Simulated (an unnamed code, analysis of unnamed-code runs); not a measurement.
# Migration in LaScO3 (Pnma): V_O hop (2.9 Å), charge +2, part 3 of 4

How high is the barrier when O changes place in LaScO3 (Pnma)? The case: V_O hop (2.9 Å), charge +2, in a cell of 40 host atoms with 1 O taken out.

unnamed code; plane-wave PAW DFT, PBE; nudged elastic band between two relaxed defect structures at fixed charge in a uniform background.

So far: Set-up; Relaxation of the start point, charge +2; Relaxation of the end point, charge +2.

## (4) Nudged elastic band, charge +2

3 movable images are laid between the ends on a pair-potential path, which keeps atoms from colliding in the first guess. Each image feels the true force across the path and a spring force along it. The highest image is set to climb to the top of the path.

This step: plane-wave PAW DFT, PBE; nudged elastic band between two relaxed defect structures at fixed charge in a uniform background.

Input file qp2.neb/input.yaml:

```yaml
crystal:
  lattice:
    - [0.0, 8.14383348, 5.69789441]
    - [5.83496955, 0.0, 5.69789441]
    - [5.83496955, 8.14383348, 0.0]
  atoms:
    - { symbol: La, position: [0.15080196, 0.86371263, 0.09907824] }
    - { symbol: La, position: [0.67215622, 0.36677683, 0.57774858] }
    - { symbol: La, position: [0.35960222, 0.15069681, 0.38287912] }
    - { symbol: La, position: [0.86668622, 0.64333323, 0.89022328] }
    - { symbol: La, position: [0.12957019, 0.35346982, 0.12034469] }
    - { symbol: La, position: [0.64306933, 0.84450831, 0.60693813] }
    - { symbol: La, position: [0.35185906, 0.62660619, 0.41567784] }
    - { symbol: La, position: [0.83461887, 0.14387316, 0.89813674] }
    - { symbol: Sc, position: [0.24976148, 0.75115401, 0.75406535] }
    - { symbol: Sc, position: [0.75176768, 0.24559268, 0.24864298] }
    - { symbol: Sc, position: [0.23019004, 0.25076746, 0.74674287] }
    - { symbol: Sc, position: [0.75373269, 0.75416256, 0.24685222] }
    - { symbol: Sc, position: [0.00326749, 0.50498535, 0.49606179] }
    - { symbol: Sc, position: [0.50349695, -0.02256346, 0.01953567] }
    - { symbol: Sc, position: [0.00153178, -0.00389265, 0.49787697] }
    - { symbol: Sc, position: [0.49594512, 0.50486298, 4.128e-05] }
    - { symbol: O, position: [0.30148455, 0.59435481, 0.94841324] }
    - { symbol: O, position: [0.81563214, 0.08463535, 0.43447501] }
    - { symbol: O, position: [0.08776895, 0.30516633, 0.65900357] }
    - { symbol: O, position: [0.59063273, 0.80223792, 0.16262058] }
    - { symbol: O, position: [0.91021282, 0.68749728, 0.33964804] }
    - { symbol: O, position: [0.19415371, 0.90764892, 0.55453644] }
    - { symbol: O, position: [0.6950891, 0.40612225, 0.05608837] }
    - { symbol: O, position: [0.18633459, 0.5169492, 0.77260983] }
    - { symbol: O, position: [0.67906922, 0.03026478, 0.26092106] }
    - { symbol: O, position: [0.04345671, 0.186461, 0.02680469] }
    - { symbol: O, position: [0.52755262, 0.67934068, 0.52709827] }
    - { symbol: O, position: [0.2851981, 0.50586381, 0.28443715] }
    - { symbol: O, position: [0.75602827, 0.03565483, 0.76956259] }
    - { symbol: O, position: [0.01136008, 0.27967661, 0.43257695] }
    - { symbol: O, position: [0.50650573, 0.78625559, 0.93075669] }
    - { symbol: O, position: [0.31955785, 0.97354951, 0.74309867] }
    - { symbol: O, position: [0.81786331, 0.47347162, 0.23796977] }
    - { symbol: O, position: [0.48084236, 0.31160915, 0.49493825] }
    - { symbol: O, position: [0.96560858, 0.82562587, 0.96518032] }
    - { symbol: O, position: [0.22324339, 1.00776342, 0.20584338] }
    - { symbol: O, position: [0.7230521, 0.4850246, 0.72190478] }
    - { symbol: O, position: [0.47811424, 0.22629835, 0.06216091] }
    - { symbol: O, position: [0.99034221, 0.72025058, 0.56971806] }
total_charge: 2
basis:
  ecutwfc: 420
  xc_grid: 2
hamiltonian:
  xc: pbe
kpoints:
  mp_grid: { grid: [1, 1, 1], shift: [0.25, 0.25, 0.25] }
scf:
  occupations: { method: fixed }
  max_iter: 80
output:
  forces: true
neb:
  images: 3
  f_tol: 0.03
  climbing: true
  initial_path: idpp
  max_iterations: 45
  order_check: false
  final_atoms:
    - { symbol: La, position: [0.14587983, 0.85207494, 0.08422446] }
    - { symbol: La, position: [0.64361735, 0.36547234, 0.60178732] }
[... 2 atom lines left out ...]
    - { symbol: La, position: [0.13548655, 0.37388272, 0.1050875] }
[... 5 atom lines left out ...]
    - { symbol: Sc, position: [0.24929868, 0.24548811, 0.75612252] }
[... 2 atom lines left out ...]
    - { symbol: Sc, position: [0.52097655, 0.00288798, -0.01610299] }
    - { symbol: Sc, position: [-0.01904274, 0.00034629, 0.52759092] }
[... 4 atom lines left out ...]
    - { symbol: O, position: [0.58520831, 0.80936182, 0.15889036] }
[... 5 atom lines left out ...]
    - { symbol: O, position: [0.02027345, 0.16819775, 0.02711311] }
[... 2 atom lines left out ...]
    - { symbol: O, position: [0.77940732, 0.02058731, 0.78292929] }
[... 1 atom line left out ...]
    - { symbol: O, position: [0.50013168, 0.78483547, 0.94070289] }
    - { symbol: O, position: [0.32326888, 0.97519198, 0.72334233] }
[... 3 atom lines left out ...]
    - { symbol: O, position: [0.38924407, 1.18675494, -0.13264032] }
[... 1 atom line left out ...]
    - { symbol: O, position: [0.46670101, 0.22315089, 0.07890605] }
    - { symbol: O, position: [0.98836371, 0.72822453, 0.56228188] }
```

Started as:

```console
> dft run input.yaml --threads 4 --pin off --max-ram 7536MiB --backend cpu --events-out ev --progress --plain --runs-dir out
```

Numbers of over 12 decimals in the logs are rounded to 6 here.

The log of the run:

```text
[...]
Warning: neb: disabling space-group detection — the band's intermediate images generally break the endpoint symmetry, so the full k-mesh is solved, and no spatial operation symmetrises the density, except that a semilocal band can use its path's symmetry [...]
[...]
parallel-image band execution: 3 concurrent image workers
NEB image 0
Crystal: 39 atoms, lattice volume = 541.517 Å³
Basis set: ecut = 420 eV, 10651 PW (Γ), exchange–correlation on 144×120×144 points (8 copies of the dense FFT grid, shifted against one another)
Bands: 195, of which v1, the nominal top of the filled ones, is band 156 counted from 1 (155 counted from 0)
Symmetry: 1 space group operations
k-points: 1
[...]
SCF iter   1: F=—  HF=-80240.627787 eV  |F-HF|=—  |Δ(HF+E_count)|=         —  Δρ=1.42e-2  dr2=1.49e0  ethr=1.77e-3  ⟨swp⟩=6.0  Hψ=663  notcnv=0  defer=37
[...]
SCF iter  10: F=-80240.250272 eV  HF=-80240.250272 eV  |F-HF|=7.67e-8  |Δ(HF+E_count)|=   5.41e-8  Δρ=2.64e-6  dr2=4.06e-8  ethr=3.21e-11  ⟨swp⟩=4.0  Hψ=773  notcnv=0
SCF 1 converged in 10 iterations: F = -80240.250272 eV  dr2 = 4.06e-8
[...]
NSCF: frozen V_eff on 1 k-points
NEB image 4
SCF iter   1: F=—  HF=-80240.556883 eV  |F-HF|=—  |Δ(HF+E_count)|=         —  Δρ=1.45e-2  dr2=1.69e0  ethr=1.77e-3  ⟨swp⟩=5.0  Hψ=682  notcnv=0  defer=36
[...]
SCF iter  10: F=-80240.125182 eV  HF=-80240.125182 eV  |F-HF|=1.74e-7  |Δ(HF+E_count)|=   8.64e-7  Δρ=4.07e-6  dr2=9.64e-8  ethr=3.21e-11  ⟨swp⟩=4.0  Hψ=770  notcnv=0
SCF 2 converged in 10 iterations: F = -80240.125182 eV  dr2 = 9.64e-8
[...]
NEB end point (image 0): max|allowed force component| = 1.219e-2 eV/Å (the criterion of neb.relax_end_points is 1.000e-2)
NEB end point (image 4): max|allowed force component| = 7.129e-3 eV/Å (the criterion of neb.relax_end_points is 1.000e-2)
NEB image 1
SCF iter   1: F=—  HF=-80239.671786 eV  |F-HF|=—  |Δ(HF+E_count)|=         —  Δρ=1.40e-2  dr2=1.32e0  ethr=1.77e-3  ⟨swp⟩=6.0  Hψ=680  notcnv=0  defer=37
[...]
SCF iter  10: F=-80239.338122 eV  HF=-80239.338122 eV  |F-HF|=1.05e-7  |Δ(HF+E_count)|=   1.07e-7  Δρ=3.56e-6  dr2=8.38e-8  ethr=3.21e-11  ⟨swp⟩=4.0  Hψ=924  notcnv=0
SCF 3 converged in 10 iterations: F = -80239.338122 eV  dr2 = 8.38e-8
NEB image 2
SCF iter   1: F=—  HF=-80238.791640 eV  |F-HF|=—  |Δ(HF+E_count)|=         —  Δρ=1.40e-2  dr2=1.19e0  ethr=1.77e-3  ⟨swp⟩=5.0  Hψ=680  notcnv=0  defer=36
[...]
SCF iter  10: F=-80238.488609 eV  HF=-80238.488609 eV  |F-HF|=8.82e-8  |Δ(HF+E_count)|=   2.30e-7  Δρ=3.67e-6  dr2=8.98e-8  ethr=3.21e-11  ⟨swp⟩=3.0  Hψ=811  notcnv=0
SCF 4 converged in 10 iterations: F = -80238.488609 eV  dr2 = 8.98e-8
NEB image 3
SCF iter   1: F=—  HF=-80239.495358 eV  |F-HF|=—  |Δ(HF+E_count)|=         —  Δρ=1.42e-2  dr2=1.38e0  ethr=1.77e-3  ⟨swp⟩=5.0  Hψ=680  notcnv=0  defer=37
[...]
SCF iter  10: F=-80239.145021 eV  HF=-80239.145021 eV  |F-HF|=7.09e-8  |Δ(HF+E_count)|=   6.25e-7  Δρ=3.45e-6  dr2=7.34e-8  ethr=3.21e-11  ⟨swp⟩=3.0  Hψ=828  notcnv=0
SCF 5 converged in 10 iterations: F = -80239.145021 eV  dr2 = 7.34e-8
NEB iter   1: max|band force component| = 1.922e0 eV/Å  barrier→ = 1.7617 eV  barrier← = 1.6366 eV  Δτ_max = 0.1974 Å  (50 SCF iters)
NEB image 1
[...]
iter 1 solved again at ethr=3.18e-4 eV; its pass at ethr=3.10e-3 eV (dr2=9.93e-1 eV) is discarded
[...]
SCF iter  10: F=-80239.452535 eV  HF=-80239.452535 eV  |F-HF|=3.94e-8  |Δ(HF+E_count)|=   2.59e-8  Δρ=2.33e-6  dr2=3.52e-8  ethr=3.21e-11  ⟨swp⟩=3.0  Hψ=657  notcnv=0
SCF 6 converged in 10 iterations: F = -80239.452535 eV  dr2 = 3.52e-8
NEB image 2
[...]
SCF iter  10: F=-80239.005452 eV  HF=-80239.005452 eV  |F-HF|=2.99e-8  |Δ(HF+E_count)|=   1.72e-8  Δρ=2.84e-6  dr2=4.49e-8  ethr=3.21e-11  ⟨swp⟩=3.0  Hψ=774  notcnv=0
SCF 7 converged in 10 iterations: F = -80239.005452 eV  dr2 = 4.49e-8
NEB image 3
[...]
SCF iter  10: F=-80239.490838 eV  HF=-80239.490838 eV  |F-HF|=2.51e-8  |Δ(HF+E_count)|=   1.46e-8  Δρ=2.18e-6  dr2=3.05e-8  ethr=3.21e-11  ⟨swp⟩=3.0  Hψ=657  notcnv=0
SCF 8 converged in 10 iterations: F = -80239.490838 eV  dr2 = 3.05e-8
NEB iter   2: max|band force component| = 1.305e0 eV/Å  barrier→ = 1.2448 eV  barrier← = 1.1197 eV  Δτ_max = 0.1406 Å  (30 SCF iters)
NEB image 1
[...]
SCF iter   9: F=-80239.822923 eV  HF=-80239.822923 eV  |F-HF|=2.23e-8  |Δ(HF+E_count)|=   1.36e-7  Δρ=3.56e-6  dr2=6.59e-8  ethr=3.21e-11  ⟨swp⟩=4.0  Hψ=665  notcnv=0
SCF 9 converged in 9 iterations: F = -80239.822923 eV  dr2 = 6.59e-8
NEB image 2
[...]
SCF iter   9: F=-80239.497524 eV  HF=-80239.497524 eV  |F-HF|=2.62e-10  |Δ(HF+E_count)|=   1.60e-7  Δρ=2.98e-6  dr2=5.09e-8  ethr=3.21e-11  ⟨swp⟩=4.0  Hψ=666  notcnv=0
SCF 10 converged in 9 iterations: F = -80239.497524 eV  dr2 = 5.09e-8
NEB image 3
[...]
SCF iter   9: F=-80239.832136 eV  HF=-80239.832136 eV  |F-HF|=3.14e-8  |Δ(HF+E_count)|=   8.73e-8  Δρ=3.57e-6  dr2=6.42e-8  ethr=3.21e-11  ⟨swp⟩=4.0  Hψ=651  notcnv=0
SCF 11 converged in 9 iterations: F = -80239.832136 eV  dr2 = 6.42e-8
NEB iter   3: max|band force component| = 7.639e-1 eV/Å  barrier→ = 0.7527 eV  barrier← = 0.6277 eV  Δτ_max = 0.0391 Å  (27 SCF iters)
[... from here on, the SCF cycles and remarks between the steps are left out ...]
NEB iter   4: max|band force component| = 3.327e-1 eV/Å  barrier→ = 0.6295 eV  barrier← = 0.5044 eV  CI = image 2  Δτ_max = 0.1074 Å  (24 SCF iters)
NEB iter   5: max|band force component| = 3.675e-1 eV/Å  barrier→ = 0.5882 eV  barrier← = 0.4631 eV  CI = image 2  Δτ_max = 0.0500 Å  (24 SCF iters)
NEB iter   6: max|band force component| = 1.075e-1 eV/Å  barrier→ = 0.5718 eV  barrier← = 0.4467 eV  CI = image 2  Δτ_max = 0.0542 Å  (24 SCF iters)
NEB iter   7: max|band force component| = 1.395e-1 eV/Å  barrier→ = 0.5625 eV  barrier← = 0.4374 eV  CI = image 2  Δτ_max = 0.0271 Å  (22 SCF iters)
NEB iter   8: max|band force component| = 7.295e-2 eV/Å  barrier→ = 0.5596 eV  barrier← = 0.4345 eV  CI = image 2  Δτ_max = 0.0192 Å  (21 SCF iters)
NEB iter   9: max|band force component| = 6.709e-2 eV/Å  barrier→ = 0.5581 eV  barrier← = 0.4330 eV  CI = image 2  Δτ_max = 0.0123 Å  (21 SCF iters)
NEB iter  10: max|band force component| = 3.186e-2 eV/Å  barrier→ = 0.5575 eV  barrier← = 0.4324 eV  CI = image 2  Δτ_max = 0.0271 Å  (21 SCF iters)
NEB iter  11: max|band force component| = 6.221e-2 eV/Å  barrier→ = 0.5572 eV  barrier← = 0.4321 eV  CI = image 2  Δτ_max = 0.0107 Å  (17 SCF iters)
NEB image 1
[...]
SCF iter   5: F=-80239.953451 eV  HF=-80239.953451 eV  |F-HF|=4.37e-11  |Δ(HF+E_count)|=   4.83e-8  Δρ=1.98e-6  dr2=1.85e-8  ethr=3.21e-11  ⟨swp⟩=4.0  Hψ=651  notcnv=0
SCF 36 converged in 5 iterations: F = -80239.953451 eV  dr2 = 1.85e-8
NEB image 2
[...]
SCF iter   5: F=-80239.693178 eV  HF=-80239.693178 eV  |F-HF|=1.69e-9  |Δ(HF+E_count)|=   9.77e-8  Δρ=3.10e-6  dr2=5.19e-8  ethr=3.21e-11  ⟨swp⟩=4.0  Hψ=666  notcnv=0
SCF 37 converged in 5 iterations: F = -80239.693178 eV  dr2 = 5.19e-8
NEB image 3
[...]
SCF iter   7: F=-80240.007287 eV  HF=-80240.007287 eV  |F-HF|=1.45e-8  |Δ(HF+E_count)|=   1.73e-8  Δρ=1.75e-6  dr2=1.40e-8  ethr=3.21e-11  ⟨swp⟩=2.0  Hψ=618  notcnv=0
SCF 38 converged in 7 iterations: F = -80240.007287 eV  dr2 = 1.40e-8
NEB image 1
[...]
NEB image 3
[...]
NEB image 2
[...]
the band table was solved once a step of the walk had ended and its energy, with any forces and stress, was formed, with the checks that follow a solve (984 applications of the Hamiltonian). They found nothing against the state; [...]
NEB iter  12: max|band force component| = 2.083e-2 eV/Å  barrier→ = 0.5571 eV  barrier← = 0.4320 eV  CI = image 2  Δτ_max = 0.0000 Å  (17 SCF iters)
SCF converged after 5 iterations
Free energy (F): -80239.693178 eV
[...]
Internal energy: -80239.693178 eV  (E = F + TS)
E sigma→0 (E₀):  -80239.693178 eV
Fermi energy:    9.558642 eV
[...]
--- Forces (eV/Å), atoms counted from 1 ---
  atom   1  La     0.00062822    -0.00282672     0.00474648
  atom   2  La     0.00249786    -0.00566203     0.00122379
  [... 2 atoms left out ...]
  atom   5  La     0.00369519    -0.00835221     0.00473227
  [... 5 atoms left out ...]
  atom  11  Sc    -0.00177488    -0.00019651     0.00818724
  [... 2 atoms left out ...]
  atom  14  Sc    -0.00619227    -0.00016486    -0.00400622
  [... 11 atoms left out ...]
  atom  26  O      0.00105431     0.00144503    -0.00489318
  [... 2 atoms left out ...]
  atom  29  O     -0.00078017    -0.00195792     0.00142778
  [... 1 atom left out ...]
  atom  31  O      0.00804571     0.00075554    -0.00128007
  atom  32  O     -0.00098653     0.00333953    -0.00452628
  [... 3 atoms left out ...]
  atom  36  O     -0.00251910    -0.00008866     0.00060884
  [... 1 atom left out ...]
  atom  38  O      0.00091505    -0.00108212    -0.00064544
  [... 1 atom left out ...]
  max |Σ_I F_I| component: 6.43e-5 eV/Å
--- Band table (eV) ---
[...]
this run last wrote the band of iteration 12 to <dir>
--- NEB band (5 images, 12 band iterations, 298 SCF iterations) ---
  forward barrier  = 0.557094 eV
  backward barrier = 0.432004 eV
  climbing image's point = of an order that was not read
  energies are F+E_penalty+E_count in eV, relative to image 0
  image     s (Å)  Δ vs image 0  max|band force component| (eV/Å)
      0    0.0000      0.000000                                 —
      1    0.7247      0.296820                          8.467e-3
  *   2    1.4494      0.557094                          9.816e-3
      3    2.4063      0.242985                          2.083e-2
      4    3.3632      0.125090                                 —
  climbing-image geometry (image 2):
  cell:  # Å, volume = 541.5167 Å³
    - [0.0, 8.14383348, 5.69789441]
    - [5.83496955, 0.0, 5.69789441]
    - [5.83496955, 8.14383348, 0.0]
  atoms:
    - { symbol: La, position: [0.144454, 0.867439, 0.091278] }
    - { symbol: La, position: [0.673237, 0.372837, 0.575264] }
    - { symbol: La, position: [0.357954, 0.153725, 0.384890] }
    - { symbol: La, position: [0.857799, 0.642453, 0.897060] }
    - { symbol: La, position: [0.131488, 0.378708, 0.115103] }
    - { symbol: La, position: [0.644411, 0.843801, 0.603437] }
    - { symbol: La, position: [0.355433, 0.615387, 0.416479] }
    - { symbol: La, position: [0.840555, 0.152996, 0.905601] }
    - { symbol: Sc, position: [0.250033, 0.755156, 0.746903] }
    - { symbol: Sc, position: [0.750328, 0.243367, 0.253826] }
    - { symbol: Sc, position: [0.229302, 0.247325, 0.758380] }
    - { symbol: Sc, position: [0.744903, 0.757985, 0.247205] }
    - { symbol: Sc, position: [0.005423, 0.507096, 0.495245] }
    - { symbol: Sc, position: [0.513818, -0.008650, 0.001087] }
    - { symbol: Sc, position: [-0.011979, -0.000415, 0.516730] }
    - { symbol: Sc, position: [0.500211, 0.509185, -0.001423] }
    - { symbol: O, position: [0.311795, 0.607706, 0.936444] }
    - { symbol: O, position: [0.834523, 0.080100, 0.421351] }
    - { symbol: O, position: [0.099744, 0.314944, 0.650965] }
    - { symbol: O, position: [0.579841, 0.807543, 0.167097] }
    - { symbol: O, position: [0.907912, 0.678297, 0.339304] }
    - { symbol: O, position: [0.204007, 0.902631, 0.541051] }
    - { symbol: O, position: [0.680076, 0.410580, 0.071898] }
    - { symbol: O, position: [0.179086, 0.510898, 0.788395] }
    - { symbol: O, position: [0.666550, 0.023519, 0.281186] }
    - { symbol: O, position: [0.001062, 0.167475, 0.014730] }
    - { symbol: O, position: [0.526779, 0.671080, 0.528918] }
    - { symbol: O, position: [0.282110, 0.519621, 0.276336] }
    - { symbol: O, position: [0.769098, 0.033728, 0.767979] }
    - { symbol: O, position: [0.027874, 0.271047, 0.426109] }
    - { symbol: O, position: [0.540143, 0.777302, 0.914227] }
    - { symbol: O, position: [0.322544, 0.973932, 0.733008] }
    - { symbol: O, position: [0.815895, 0.474933, 0.232433] }
    - { symbol: O, position: [0.484156, 0.309170, 0.505360] }
    - { symbol: O, position: [0.966922, 0.824001, 0.968357] }
    - { symbol: O, position: [0.264384, 1.083766, 0.066657] }
    - { symbol: O, position: [0.729778, 0.478523, 0.720321] }
    - { symbol: O, position: [0.485650, 0.226703, 0.064982] }
    - { symbol: O, position: [0.994694, 0.723543, 0.563966] }
```

Elapsed: 4.1 min, on 4 threads of Arm Neoverse V1, shared host; peak memory 2.5 GiB.

The path, image by image:

| image | path (Å) | energy (eV) | O36: x, y, z (Å) |
| --- | --- | --- | --- |
| 0 | 0.000 | 0.0000 | 7.081, 3.494, 7.014 |
| 1 | 0.725 | 0.2968 | 6.958, 3.137, 7.300 |
| 2 | 1.449 | 0.5571 | 6.713, 2.696, 7.682 |
| 3 | 2.406 | 0.2430 | 6.351, 2.183, 8.318 |
| 4 | 3.363 | 0.1251 | 6.151, 2.090, 8.980 |

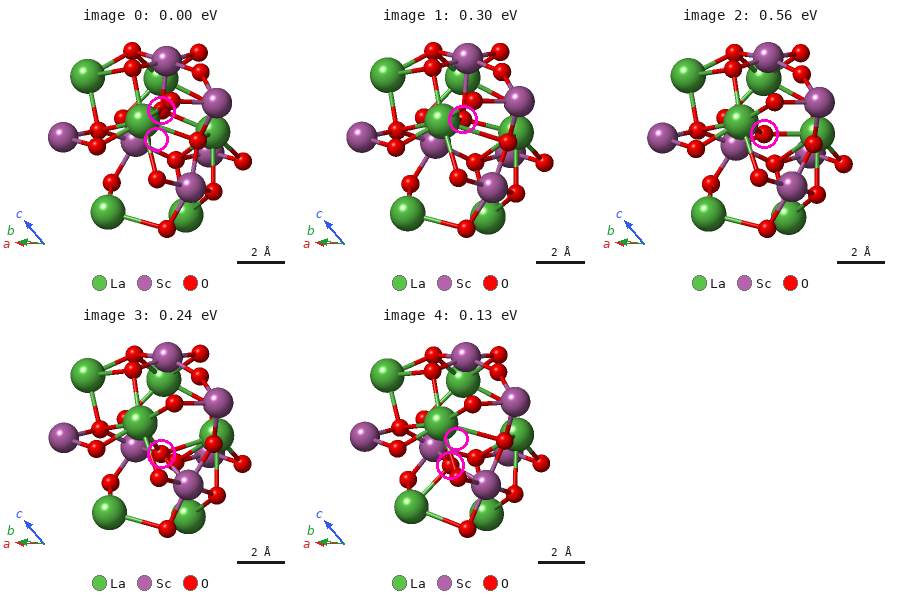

Images along the path; O36 is ringed. A ring with no atom in it marks the middle of the ideal hop.

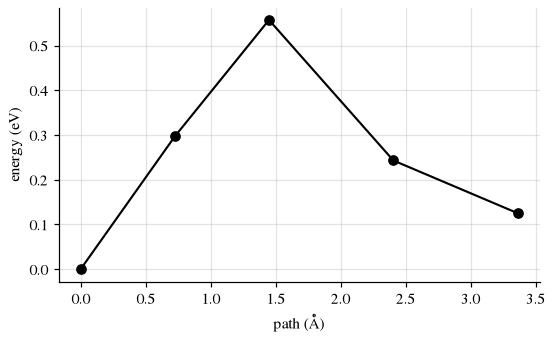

Energy along the path.

Numbers from this step:

- free energy: -80239.6932 eV
- barrier forward: 0.5571 eV
- barrier backward: 0.4320 eV
- end less start: 0.1251 eV
- hop length: 2.589 Å

Track of the atom that was set to move:

```csv
image,x (Å),y (Å),z (Å),nearest neighbour,distance (Å)
0,7.081,3.494,7.014,Sc,2.052
1,6.958,3.137,7.3,Sc,2.002
2,6.713,2.696,7.682,Sc,1.973
3,6.351,2.183,8.318,Sc,2.044
4,6.151,2.09,8.98,Sc,2.081
```

The band met its tolerance of 0.03 eV/Å after 12 iterations, with image 2 on top (the start counts as 0). O36, which moves farthest between the ends, has 2 Sc at 2.05 to 2.18 Å nearest at the start and 1 Sc at 1.97 Å at the top.

(Part 3 of 4 ends here.)

[Logs are printed without paths, hosts, clocks, repeated set-up lines and the standing remarks that a program may print on its own settings, such as how far it seeks lower states.]

[Hosts, paths, dates, database ids (printed as entryN), source tags and the programs' standing remarks are cut or masked in the printed files.]
